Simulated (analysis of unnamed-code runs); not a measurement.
# Polaron hop: hole on Mn in MnMoO₄

In MnMoO₄ (P2/c) one electron was removed, and the hole traps itself on a Mn atom with the lattice distorted round it. The picture follows the energy (PBEsol+U, 48 atoms) while all atoms move in a straight line from the structure with the hole on one atom to that with it on another, 4.8 Å away, keeping the lowest state found at each point.

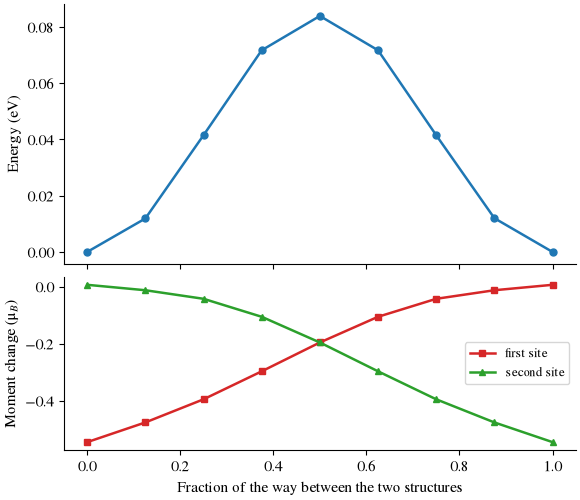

The energy rises to 0.08 eV halfway, and both ends are alike. At the start the hole sits on the first Mn atom, whose moment differs from that in the host by −0.55 μB; at the end it sits on the second. At the top both atoms share it (−0.20 and −0.20 μB). The straight line between the structures isn't the lowest path, and only a few of its points were run, so this is a rough figure for the barrier. Both the trapping and the barrier depend on the U that was chosen. The host's structure is taken as given; whether MnMoO₄ has it at room conditions isn't tested.

Values given without a source come from calculations.

Wall times in the study that this comes from, which may hold more runs than are used here (PBEsol+U, spin-polarised, MnMoO4, cutoff 420 eV), all on 8 threads of Arm Neoverse V1, shared host:

| run | atoms | charge | k-mesh | runs | wall time |
| --- | --- | --- | --- | --- | --- |
| cell relaxation | 12 | 0 | 6×5×6 | 1 | 3 min |
| relaxation of atoms | 48 | 0 | 1×1×1 | 1 | 22 s |
| relaxation of atoms | 48 | +1 | 1×1×1 | 2 | 38 s each |
| SCF, from a saved state | 48 | +1 | 1×1×1 | 10 | 6.8 to 9.6 s each |
| SCF | 48 | +1 | 1×1×1 | 1 | 11 s |

Each time is that of one step. Some steps read the files of earlier runs, which need not all be listed here.
